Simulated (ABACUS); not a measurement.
System: BiTeBr, space group P3m1 (No. 156), 3 atoms in the cell.

Space group P3m1 (No. 156). a = 4.310 Å, b = 4.310 Å, c = 6.808 Å, α = 90.00°, β = 90.00°, γ = 120.00°
```json
{"atom": "Bi", "site": "1a", "symmetry": "3m.", "x": "0.0000", "y": "0.0000", "z": "0.0061"}
{"atom": "Te", "site": "1b", "symmetry": "3m.", "x": "0.3333", "y": "0.6667", "z": "0.2609"}
{"atom": "Br", "site": "1c", "symmetry": "3m.", "x": "0.6667", "y": "0.3333", "z": "0.7329"}
```

Level of theory: LDA, PseudoDojo NC SR 0.4.1 LDA standard, no spin polarisation, no spin-orbit coupling, 1129 eV cutoff, Fermi-Dirac smearing of 0.05 eV; code ABACUS 3.10.1.

Predict the main features of the band structure. The path is Γ–M–K–Γ–A–L–H–A|L–M|K–H.

The material is gapped. The gap along this path is 1.10 eV, from the valence-band top between H and A to the conduction-band bottom at A; the smallest direct gap, at A, is only slightly larger at 1.15 eV. At A the top valence band lies only 0.05 eV lower. The top valence band spans 1.2 eV and the lowest conduction band 2.1 eV. The direct gaps are 1.15 eV at A, 2.67 eV at H and 4.31 eV at K.

The density is read from an earlier self-consistent run, whose mesh may be coarse. Spin-orbit coupling is left out, which matters for Bi, Te and Br. The cell is a database's computed one.

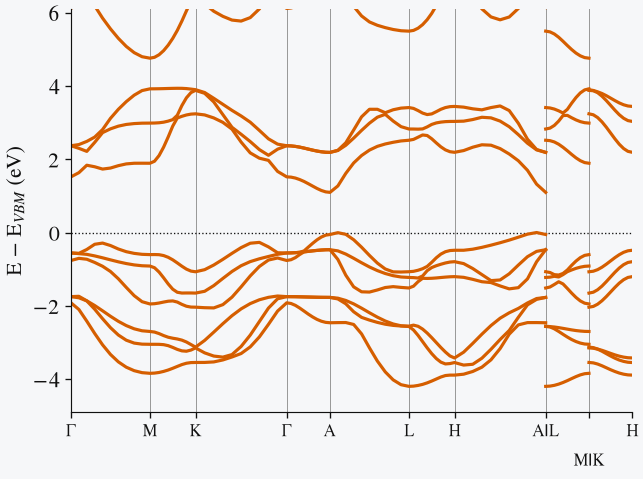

Band structure. Energies are counted from the top of the valence band.

The ABACUS run behind this (3 atoms in its input, one SCF iteration) took 30 s on 4 MPI ranks of Intel Xeon Platinum 8488C (Sapphire Rapids). The command was `OMP_NUM_THREADS=1 mpirun -np 4 abacus > log`. The host was shared with other jobs.
